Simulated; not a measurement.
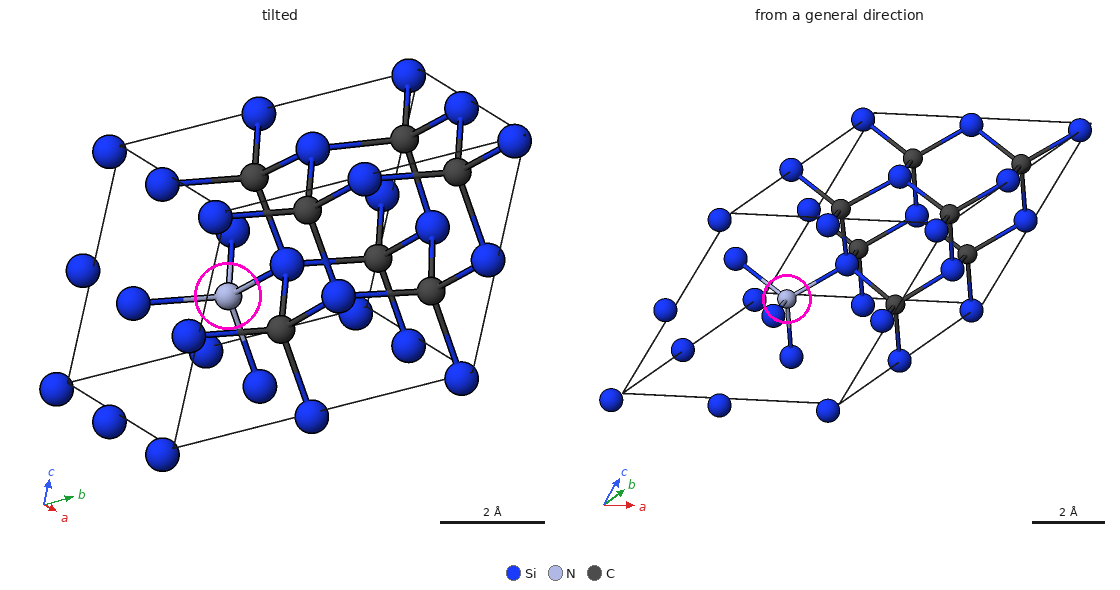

Drawn in the ball-and-stick manner and seen slightly off an axis and from a general direction. Atoms at the boundary of the supercell (the box) are drawn once for each face, edge or corner they touch. The host is SiC, in a cell of 16 sites, and the cell is neutral. A ring marks the defect's site.

Where does the cell differ from the host, and how?

Nitrogen on a carbon site (a substitutional impurity). It is bonded to four Si in a tetrahedral arrangement at about 1.9 Å.

Method used: unnamed code, DFT PBE, scalar-relativistic, plane waves, PAW. It ran with wavefunction cutoff 420 eV, k-points on a 3×3×3 grid, Gaussian smearing of 0.01 eV, collinear spins.

Does the cell have a net magnetic moment?

Yes, a net moment of 0.2 μB per cell in this solution, though bands are partly filled on the k-mesh, so it needn't be a moment of the defect.

The atoms were relaxed in the host's cell with DFT PBE, scalar-relativistic, plane waves, PAW.

Run time: the PBE relaxation behind this (16 atoms in its input) took 91 s of wall time on 4 threads of AMD EPYC (Zen 3), with a peak memory of 0.67 GiB. The machine was shared, and the program was a development build.
